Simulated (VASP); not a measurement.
# Which magnetic order does FeGe take?, part 6 of 6

Is FeGe a ferromagnet or an antiferromagnet at this level? The start is a cell from a database of measured crystal structures.

VASP 6.6.1, plane waves and PAW; the level of theory is named at each step.

Still holding for the runs below: The magnetic state follows from one typed start and may not be the lowest. The k-mesh is coarse for a metal. A U on the itinerant d states of such a compound is hard to justify; it moves the bands at the Fermi level and favours large moments.

So far, largest spin moment in the PAW sphere (μB): step 2 (relax in the ferromagnetic state, PBE, DFT+U) 2.61; step 4 (magnetic order, start order AFM 1, signs ++--) 2.69; step 5 (magnetic order, start order ferri 2, signs +++-) 2.70. The relaxed cell has a = 4.839 Å (conventional setting).

The database entry behind the starting cell differs from later determinations by our own check (about 0.2 % short), so it need not match the best structure at ambient conditions.

**9. Magnetic order, other settings: k = [2, 2, 2]**

This step: PBE, DFT+U (Fe d 3 eV), spin-polarised, from parallel moments; plane waves and PAW (Ge, Fe) (VASP 6.6.1).

The run is repeated with some settings moved, to see what they change.

INCAR

```
SYSTEM = FeGe
PREC = Normal
ENCUT = 350
EDIFF = 1E-05
NELM = 120
ISMEAR = 0
SIGMA = 0.05
LREAL = .FALSE.
ALGO = Fast
GGA = PE
NBANDS = 43
ISPIN = 2
MAGMOM = 0 0 0 0 3 3 3 3
LDAU = .TRUE.
LDAUTYPE = 2
LDAUL = -1 2
LDAUU = 0 3
LDAUJ = 0 0
LDAUPRINT = 1
LASPH = .TRUE.
LMAXMIX = 4
LORBIT = 11
LWAVE = .FALSE.
LCHARG = .FALSE.
```

POSCAR

```
FeGe
1.0
    4.8390549350      0.0000000000      0.0000000000
    0.0000000000      4.8390549350      0.0000000000
    0.0000000000      0.0000000000      4.8390549350
Ge Fe
4 4
Direct
    0.1547948861      0.3452051139      0.6547948861
    0.3452051139      0.6547948861      0.1547948861
    0.6547948861      0.1547948861      0.3452051139
    0.8452051139      0.8452051139      0.8452051139
    0.8669156897      0.6330843103      0.3669156897
    0.6330843103      0.3669156897      0.8669156897
    0.3669156897      0.8669156897      0.6330843103
    0.1330843103      0.1330843103      0.1330843103
```

KPOINTS

```
Automatic mesh
0
Gamma
2 2 2
0 0 0
```

Potentials, in the order of the species: Ge and Fe (PBE family, release 64).

Launch:

```sh
$ mpirun -np 1 vasp_std
```

The log of the run:

```text
[... set-up lines as in an earlier step ...]
 entering main loop
       N       E                     dE             d eps       ncg     rms          rms(c)
DAV:   1     0.283732367761E+03    0.28373E+03   -0.14727E+04   688   0.871E+02
DAV:   2    -0.232546204506E+02   -0.30699E+03   -0.28689E+03   700   0.241E+02
DAV:   3    -0.451119887596E+02   -0.21857E+02   -0.20582E+02   811   0.781E+01
DAV:   4    -0.456198245569E+02   -0.50784E+00   -0.50406E+00   840   0.115E+01
DAV:   5    -0.456262487026E+02   -0.64241E-02   -0.64179E-02   813   0.107E+00    0.244E+01
RMM:   6    -0.460249811321E+02   -0.39873E+00   -0.55277E+01   754   0.540E+01    0.313E+01
RMM:   7    -0.412566511874E+02    0.47683E+01   -0.11700E+01   690   0.288E+01    0.952E+00
RMM:   8    -0.413510382094E+02   -0.94387E-01   -0.22763E-01   746   0.279E+00    0.362E+00
RMM:   9    -0.413246326828E+02    0.26406E-01   -0.11456E-01   781   0.192E+00    0.141E+00
RMM:  10    -0.413427787979E+02   -0.18146E-01   -0.25439E-02   806   0.739E-01    0.710E-01
RMM:  11    -0.413667117238E+02   -0.23933E-01   -0.40980E-03   817   0.313E-01    0.789E-01
RMM:  12    -0.413593648008E+02    0.73469E-02   -0.88541E-04   796   0.218E-01    0.763E-01
RMM:  13    -0.413229919746E+02    0.36373E-01   -0.63914E-03   928   0.512E-01    0.553E-01
RMM:  14    -0.413356200811E+02   -0.12628E-01   -0.41924E-03   932   0.380E-01    0.420E-01
RMM:  15    -0.413497297687E+02   -0.14110E-01   -0.32046E-03   896   0.393E-01    0.336E-01
RMM:  16    -0.413552982697E+02   -0.55685E-02   -0.28189E-03   903   0.365E-01    0.248E-01
RMM:  17    -0.413563521031E+02   -0.10538E-02   -0.39276E-03   926   0.419E-01    0.447E-01
RMM:  18    -0.413580870712E+02   -0.17350E-02   -0.23440E-04   770   0.108E-01    0.452E-01
RMM:  19    -0.413581555128E+02   -0.68442E-04   -0.23699E-04   772   0.105E-01    0.383E-01
RMM:  20    -0.413602224122E+02   -0.20669E-02   -0.27821E-03  1108   0.267E-01    0.215E-01
RMM:  21    -0.413609292738E+02   -0.70686E-03   -0.37585E-04   897   0.115E-01    0.103E-01
RMM:  22    -0.413612382458E+02   -0.30897E-03   -0.55782E-04   925   0.151E-01    0.670E-02
RMM:  23    -0.413615518924E+02   -0.31365E-03   -0.37282E-04   917   0.111E-01    0.333E-02
RMM:  24    -0.413615841467E+02   -0.32254E-04   -0.64619E-05   768   0.512E-02    0.152E-02
RMM:  25    -0.413616011452E+02   -0.16999E-04   -0.13012E-05   526   0.213E-02    0.736E-03
RMM:  26    -0.413616043577E+02   -0.32125E-05   -0.21678E-06   424   0.114E-02
   1 F= -.41361604E+02 E0= -.41348212E+02  d E =-.267857E-01  mag=    11.1391
```

Run time: 39 s. Hardware: 1 MPI rank of Intel Xeon 6975P-C (Granite Rapids), shared host; peak memory 0.15 GiB.

Parts of OUTCAR (step 9):

```text
   k-points           NKPTS =      4   k-points in BZ     NKDIM =      4   number of bands    NBANDS=     43

   NELECT =      48.0000    total number of electrons

atom =   5  type =  2  l = 2

 onsite density matrix

spin component  1

  0.9274 -0.0017  0.0045  0.0017  0.0041
 -0.0017  0.9274 -0.0058  0.0017  0.0018
  0.0045 -0.0058  0.9119 -0.0013  0.0000
  0.0017  0.0017 -0.0013  0.9274  0.0059
  0.0041  0.0018  0.0000  0.0059  0.9119

spin component  2

  0.3557 -0.0364  0.0107  0.0364 -0.1024
 -0.0364  0.3557  0.0833  0.0364  0.0605
  0.0107  0.0833  0.2989  0.0940 -0.0000
  0.0364  0.0364  0.0940  0.3557 -0.0419
 -0.1024  0.0605 -0.0000 -0.0419  0.2989

 occupancies and eigenvectors

  o =  0.2111  v =  0.0000  0.0000  0.0000  0.0000  0.0000  0.4550 -0.1376 -0.2647  0.3174  0.7767      0.0000  0.0000  0.0000  0.0000  0.0000  0.0000  0.0000  0.0000  0.0000  0.0000
  o =  0.2111  v =  0.0000  0.0000  0.0000  0.0000  0.0000  0.1038 -0.4459  0.7767 -0.3421  0.2647      0.0000  0.0000  0.0000  0.0000  0.0000  0.0000  0.0000  0.0000  0.0000  0.0000
  o =  0.2830  v =  0.0000  0.0000  0.0000  0.0000  0.0000 -0.5774 -0.5774 -0.0000  0.5774 -0.0000      0.0000  0.0000  0.0000  0.0000  0.0000  0.0000  0.0000  0.0000  0.0000  0.0000
  o =  0.4799  v =  0.0000  0.0000  0.0000  0.0000  0.0000  0.3664 -0.6690 -0.4434 -0.3026 -0.3606      0.0000  0.0000  0.0000  0.0000  0.0000  0.0000  0.0000  0.0000  0.0000  0.0000
  o =  0.4799  v =  0.0000  0.0000  0.0000  0.0000  0.0000  0.5610  0.0368  0.3606  0.5978 -0.4434      0.0000  0.0000  0.0000  0.0000  0.0000  0.0000  0.0000  0.0000  0.0000  0.0000
  o =  0.9092  v = -0.0024 -0.2448 -0.6256 -0.2472  0.6983  0.0000  0.0000  0.0000  0.0000  0.0000      0.0000  0.0000  0.0000  0.0000  0.0000  0.0000  0.0000  0.0000  0.0000  0.0000
  o =  0.9092  v = -0.2841  0.1441  0.6983 -0.1400  0.6256  0.0000  0.0000  0.0000  0.0000  0.0000      0.0000  0.0000  0.0000  0.0000  0.0000  0.0000  0.0000  0.0000  0.0000  0.0000
  o =  0.9239  v = -0.5774 -0.5774 -0.0000  0.5774  0.0000  0.0000  0.0000  0.0000  0.0000  0.0000      0.0000  0.0000  0.0000  0.0000  0.0000  0.0000  0.0000  0.0000  0.0000  0.0000
  o =  0.9319  v =  0.5669  0.1620  0.0330  0.7289  0.3464  0.0000  0.0000  0.0000  0.0000  0.0000      0.0000  0.0000  0.0000  0.0000  0.0000  0.0000  0.0000  0.0000  0.0000  0.0000
  o =  0.9319  v =  0.5144 -0.7481  0.3464 -0.2337 -0.0330  0.0000  0.0000  0.0000  0.0000  0.0000      0.0000  0.0000  0.0000  0.0000  0.0000  0.0000  0.0000  0.0000  0.0000  0.0000

atom =   6  type =  2  l = 2

 onsite density matrix

spin component  1

  0.9274  0.0017  0.0045 -0.0017  0.0041
  0.0017  0.9274  0.0058  0.0017 -0.0018
  0.0045  0.0058  0.9119  0.0013  0.0000
 -0.0017  0.0017  0.0013  0.9274 -0.0059
  0.0041 -0.0018  0.0000 -0.0059  0.9119

spin component  2

  0.3557  0.0364  0.0107 -0.0364 -0.1024
  0.0364  0.3557 -0.0833  0.0364 -0.0605
  0.0107 -0.0833  0.2989 -0.0940 -0.0000
 -0.0364  0.0364 -0.0940  0.3557  0.0419
 -0.1024 -0.0605 -0.0000  0.0419  0.2989

 occupancies and eigenvectors

  o =  0.2111  v =  0.0000  0.0000  0.0000  0.0000  0.0000  0.0552  0.4289  0.8003  0.3737  0.1813      0.0000  0.0000  0.0000  0.0000  0.0000  0.0000  0.0000  0.0000  0.0000  0.0000
  o =  0.2111  v =  0.0000  0.0000  0.0000  0.0000  0.0000 -0.4634 -0.1839  0.1813  0.2795 -0.8003      0.0000  0.0000  0.0000  0.0000  0.0000  0.0000  0.0000  0.0000  0.0000  0.0000
  o =  0.2830  v =  0.0000  0.0000  0.0000  0.0000  0.0000 -0.5774  0.5774  0.0000 -0.5774 -0.0000      0.0000  0.0000  0.0000  0.0000  0.0000  0.0000  0.0000  0.0000  0.0000  0.0000
  o =  0.4799  v =  0.0000  0.0000  0.0000  0.0000  0.0000  0.0000  0.5802 -0.5684  0.5802 -0.0594      0.0000  0.0000  0.0000  0.0000  0.0000  0.0000  0.0000  0.0000  0.0000  0.0000
  o =  0.4799  v =  0.0000  0.0000  0.0000  0.0000  0.0000  0.6700  0.3350  0.0594 -0.3350 -0.5684      0.0000  0.0000  0.0000  0.0000  0.0000  0.0000  0.0000  0.0000  0.0000  0.0000
[...]
o =  0.2111  v =  0.0000  0.0000  0.0000  0.0000  0.0000  0.1095  0.3381  0.8134 -0.4476 -0.1085      0.0000  0.0000  0.0000  0.0000  0.0000  0.0000  0.0000  0.0000  0.0000  0.0000
  o =  0.2830  v =  0.0000  0.0000  0.0000  0.0000  0.0000 -0.5774 -0.5774 -0.0000 -0.5774  0.0000      0.0000  0.0000  0.0000  0.0000  0.0000  0.0000  0.0000  0.0000  0.0000  0.0000
  o =  0.4799  v =  0.0000  0.0000  0.0000  0.0000  0.0000  0.3386 -0.6700  0.4604  0.3314  0.3386      0.0000  0.0000  0.0000  0.0000  0.0000  0.0000  0.0000  0.0000  0.0000  0.0000
  o =  0.4799  v =  0.0000  0.0000  0.0000  0.0000  0.0000  0.5781  0.0042 -0.3386 -0.5823  0.4604      0.0000  0.0000  0.0000  0.0000  0.0000  0.0000  0.0000  0.0000  0.0000  0.0000
  o =  0.9092  v = -0.1706  0.2820 -0.9211 -0.1114  0.1750  0.0000  0.0000  0.0000  0.0000  0.0000      0.0000  0.0000  0.0000  0.0000  0.0000  0.0000  0.0000  0.0000  0.0000  0.0000
  o =  0.9092  v =  0.2272  0.0341  0.1750 -0.2613  0.9211  0.0000  0.0000  0.0000  0.0000  0.0000      0.0000  0.0000  0.0000  0.0000  0.0000  0.0000  0.0000  0.0000  0.0000  0.0000
  o =  0.9239  v =  0.5774  0.5774 -0.0000  0.5774  0.0000  0.0000  0.0000  0.0000  0.0000  0.0000      0.0000  0.0000  0.0000  0.0000  0.0000  0.0000  0.0000  0.0000  0.0000  0.0000
  o =  0.9319  v = -0.0339 -0.6453 -0.2227  0.6792  0.2673  0.0000  0.0000  0.0000  0.0000  0.0000      0.0000  0.0000  0.0000  0.0000  0.0000  0.0000  0.0000  0.0000  0.0000  0.0000
  o =  0.9319  v = -0.7647  0.4117  0.2673  0.3530  0.2227  0.0000  0.0000  0.0000  0.0000  0.0000      0.0000  0.0000  0.0000  0.0000  0.0000  0.0000  0.0000  0.0000  0.0000  0.0000

 E-fermi :   6.5998

 spin component 1
 k-point     1 :       0.0000    0.0000    0.0000
  band No.  band energies     occupation
    ...
     26       3.5974      1.00000
     27       3.5974      1.00000
     28       6.5979      0.52189
     29       6.5979      0.52189
     30       6.5979      0.52189
     31       7.8288      0.00000
     32       7.8288      0.00000
     33       8.4442      0.00000
     34       8.4442      0.00000
     35       8.4442      0.00000
    ...

 k-point     2 :       0.5000    0.0000    0.0000
  band No.  band energies     occupation
    ...
     26       3.5376      1.00000
     27       5.1239      1.00000
     28       5.1239      1.00000
     29       5.4840      1.00000
     30       5.4840      1.00000
     31       8.5806      0.00000
     32       8.5806      0.00000
     33       9.3117      0.00000
     34       9.3117      0.00000
     35       9.7155      0.00000
    ...

  Total        3.4361279      3.4361279      3.4361279     -0.0000000      0.0000000      0.0000000
  in kB       48.5845576     48.5845576     48.5845576     -0.0000000      0.0000000      0.0000000
  external PRESSURE =      48.5845576 kB  Pullay stress =       0.0000000 kB

 POSITION                                       TOTAL-FORCE (eV/Angst)
 -----------------------------------------------------------------------------------
      0.74906      1.67047      3.16859         0.160933     -0.160933      0.160933
      1.67047      3.16859      0.74906        -0.160933      0.160933      0.160933
      3.16859      0.74906      1.67047         0.160933      0.160933     -0.160933
      4.08999      4.08999      4.08999        -0.160933     -0.160933     -0.160933
      4.19505      3.06353      1.77553        -0.252883      0.252883     -0.252883
      3.06353      1.77553      4.19505         0.252883     -0.252883     -0.252883
      1.77553      4.19505      3.06353        -0.252883     -0.252883      0.252883
      0.64400      0.64400      0.64400         0.252883      0.252883      0.252883
 -----------------------------------------------------------------------------------
    total drift:                               -0.000003     -0.000002      0.000000

  FREE ENERGIE OF THE ION-ELECTRON SYSTEM (eV)
  ---------------------------------------------------
  free  energy   TOTEN  =       -41.3616043577 eV

  energy  without entropy=      -41.3348186782  energy(sigma->0) =      -41.34821152

 magnetization (x)
# of ion       s       p       d       tot
------------------------------------------
    1        0.023  -0.103  -0.006  -0.087
    2        0.023  -0.103  -0.006  -0.087
    3        0.023  -0.103  -0.006  -0.087
    4        0.023  -0.103  -0.006  -0.087
    5        0.021   0.002   2.940   2.964
    6        0.021   0.002   2.940   2.964
    7        0.021   0.002   2.940   2.964
    8        0.021   0.002   2.940   2.964
--------------------------------------------------
tot          0.175  -0.404  11.738  11.509

[... 7 parts as in an earlier step ...]

[... 10 further parts left out ...]
```

The mesh holds 4 irreducible points against 11.

This step gave:

```yaml
electronic_cycles: 26
free_energy_toten: -41.36 eV
energy_at_zero_smearing: -41.35 eV
fermi_energy: 6.600 eV
moment_of_the_cell_from_the_last_line_of_the_log: 11.14 μB
metallic: yes
```

Spin moment in the PAW sphere by atom:

```
atom  spin moment in the PAW sphere (μB)
 Ge1                               -0.09
 Ge2                               -0.09
 Ge3                               -0.09
 Ge4                               -0.09
 Fe5                                2.96
 Fe6                                2.96
 Fe7                                2.96
 Fe8                                2.96
```

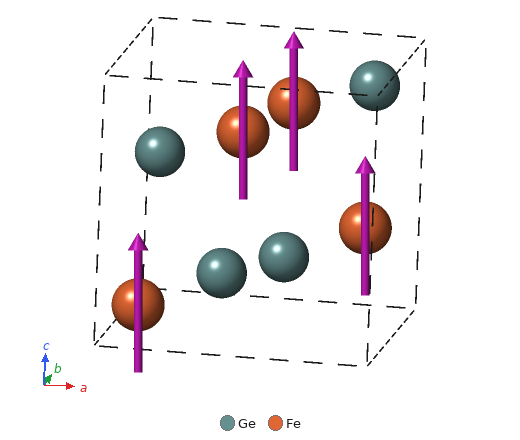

Spin moment in the PAW sphere as arrows, the longest 2.96 μB. Up and down stand for the sign. Arrows give size and sign along the axis of quantisation, drawn up and down the page.

Force by atom:

```
atom  x (eV/Å)  y (eV/Å)  z (eV/Å)   size
 Ge1     0.161    -0.161     0.161  0.279
 Ge2    -0.161     0.161     0.161  0.279
 Ge3     0.161     0.161    -0.161  0.279
 Ge4    -0.161    -0.161    -0.161  0.279
 Fe5    -0.253     0.253    -0.253  0.438
 Fe6     0.253    -0.253    -0.253  0.438
 Fe7    -0.253    -0.253     0.253  0.438
 Fe8     0.253     0.253     0.253  0.438
```

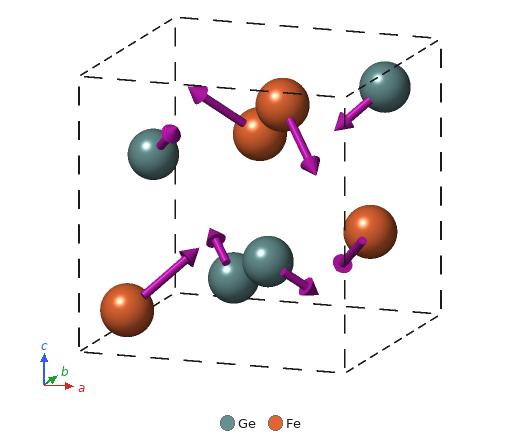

Force as arrows, the longest 0.438 eV/Å.

Settings moved on purpose: k = [2, 2, 2].

Against the run that it repeats, EDIFF, NBANDS, ALGO and AMIX also differ.

Side by side:

```
                                              quantity  this run  the run it repeats  difference
                          energy at zero smearing (eV)   -41.348             -41.156      -0.192
                              free energy (TOTEN) (eV)   -41.362             -41.158      -0.203
                                     Fermi energy (eV)    6.5998              6.3446       0.255
moment of the cell, from the last line of the log (μB)     11.14                9.16        1.98
                                     electronic cycles        26                  22           4
```

One result that differs is the moment of the cell, from the last line of the log, 11.1 μB against 9.16 μB.

The total energy moves by -24.0 meV an atom.

**10. What came out**

| Item | Value |
| --- | --- |
| mean moment in the lowest run | 2.69 μB |
| nearest-neighbour exchange | -1.23 meV |

**Reading.** The lowest run started as afm 1 and holds 2.69 μB on average over the atoms that were given a moment; the next state, from fm, lies 6.6 meV a magnetic atom higher. It ends with the signs ++-- and a net moment of 0.00 μB a cell: opposed moments that cancel. The fit leaves 2.48 meV a magnetic atom unexplained; farther shells are lumped into these constants. On this k mesh the moments and energy differences of a metal are not converged, and no denser mesh was tried, so the order found is tentative. Only these collinear orders were tried, and their comparison leaves spin-orbit coupling out.

[Lines on the potential files, build, host, timing and source positions are cut from VASP's logs without a mark.]

[Logs are printed without paths, hosts, clocks, repeated set-up lines and the standing remarks that a program may print on its own settings, such as how far it seeks lower states.]

[Hosts, paths, dates, database ids (printed as entryN), source tags and the programs' standing remarks are cut or masked in the printed files.]

[Runs that stopped without an error message from VASP are left out.]

[In band tables of VASP the shares of atoms and orbitals are scaled to a sum of 1 inside the atoms' spheres.]
